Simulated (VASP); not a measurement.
# Density of states of TaC

TaC in the cubic space group Fm3̄m; a = 4.422 Å. Calculated in VASP with the LDA functional (11 × 11 × 11 k-points). The cell was relaxed with LDA. Zero is the Fermi level.

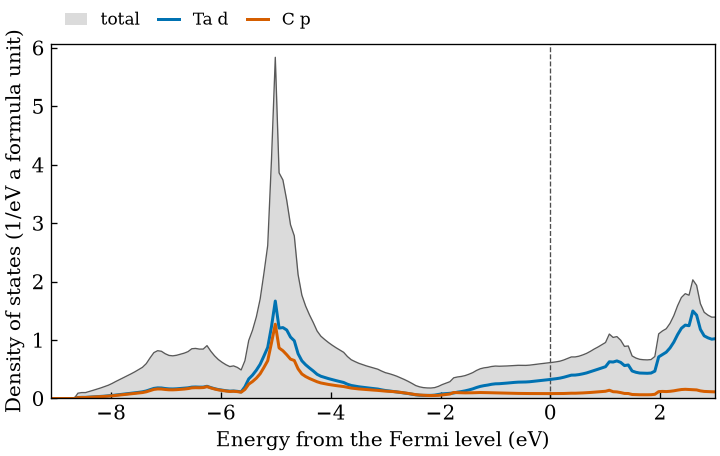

The density of states at the Fermi level is 0.61 per eV and formula unit; within 0.3 eV of it the states are mostly Ta d (about 55 %), then C p (15 %). By $\gamma = \pi^2 k_B^2 N(E_F)/3$ this means an electronic heat capacity of 1.4 mJ/(mol K²) times the temperature, before electron–phonon coupling raises it. From about −8.6 eV up to zero the filled states follow one another without a break and hold 7 electrons a formula unit. The run's other 8 electrons a formula unit lie deeper. The curves by orbital and the shares of the total count only what lies inside spheres round the atoms; the rest lies between them. No spin–orbit coupling is included, which for Ta changes the states noticeably.

The run (VASP, SCF and DOS, LDA, TaC, 2 atoms, k-mesh 11×11×11, cutoff 520 eV) took 12 s on 2 MPI ranks of AMD EPYC 7R43 (Zen 3), shared host.
